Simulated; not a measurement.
# Travelling and decaying states in ZnCdSe₂

ZnCdSe₂ in the trigonal space group P3m1; a = 4.225 Å and c = 6.925 Å. The states were computed for this cell by PBE. Shown are waves along the normal of the (001) plane, without any component across it: on the right those that travel, on the left how fast the others decay. Energies count from the highest filled level.

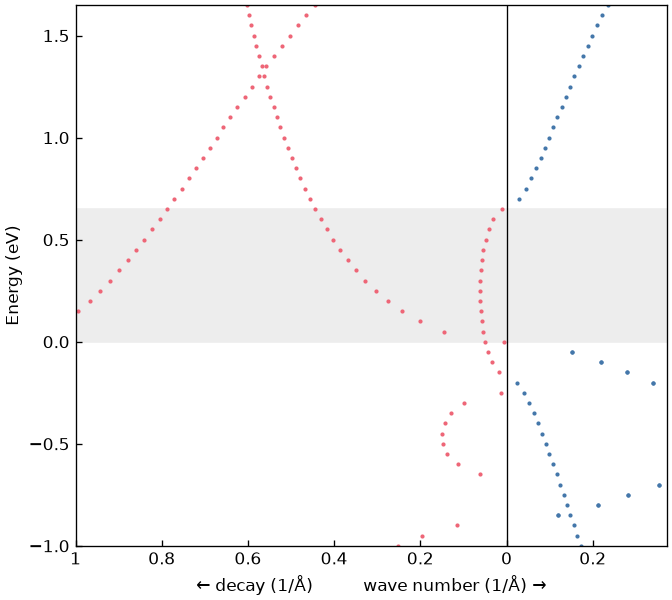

In the shaded range no wave travels along this direction; there every state dies off. The slowest one falls off by a factor e over 16.3 Å where it decays the fastest, 0.2 eV above the lower edge of that range. The chance to tunnel goes with the square of the amplitude: a layer 1.5 nm thick passes of the order of exp(−2 × 0.06 × 15) = 0.2 of the waves at that energy. PBE makes the gap too small as a rule, and with it the decay. The structure is taken as given: this run doesn't tell whether it is the form that the compound takes at room conditions.

Measured cost: 34 s on 2 threads of Arm Neoverse N1, shared host (SCF and transmission, PBE, ZnCdSe2, 4 atoms, k-mesh 6×6×4, cutoff 420 eV).
